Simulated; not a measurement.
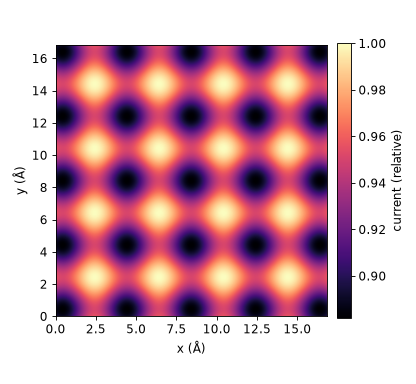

Simulated STM image (constant-height image 4.0 Å above the topmost atom, sample bias −2.00 V).

The STM signal is simulated in the Tersoff–Hamann approximation. Bias windows are sharp sums over the levels of the k mesh.

> Read the surface lattice from the image: type, spacings and angle.

The pattern repeats on a square lattice with shortest vectors of 4.0 Å at 90°, a cell of 16.1 Å².

The surface:

Monolayer Ba2Zn. The brightest spots lie over the sites above the Zn atoms 1.9 Å below the top plane; the darkest points are over the top Ba atoms. So weak a contrast (1.13 times) depends on the k-mesh and on the tip.

Theory: DFT PBE+D3(BJ), scalar-relativistic, plane waves, PAW. Cutoff 420 eV, 27 × 27 k-points, Gaussian smearing 0.05 eV, dipole correction. No spin polarisation. The run warns that the functional's potential is rough in the thin density of the vacuum, where the tip is; weak contrasts and barriers may feel it.

Run times: 3 timed runs behind this (inputs of 3 atoms) took 7.2 to 71 s of wall time each, on one thread of Intel Xeon 6975P-C (Granite Rapids). Of these: PBE+D3(BJ) relaxation, 7.2 s. The hosts were shared, and the program was a development build.
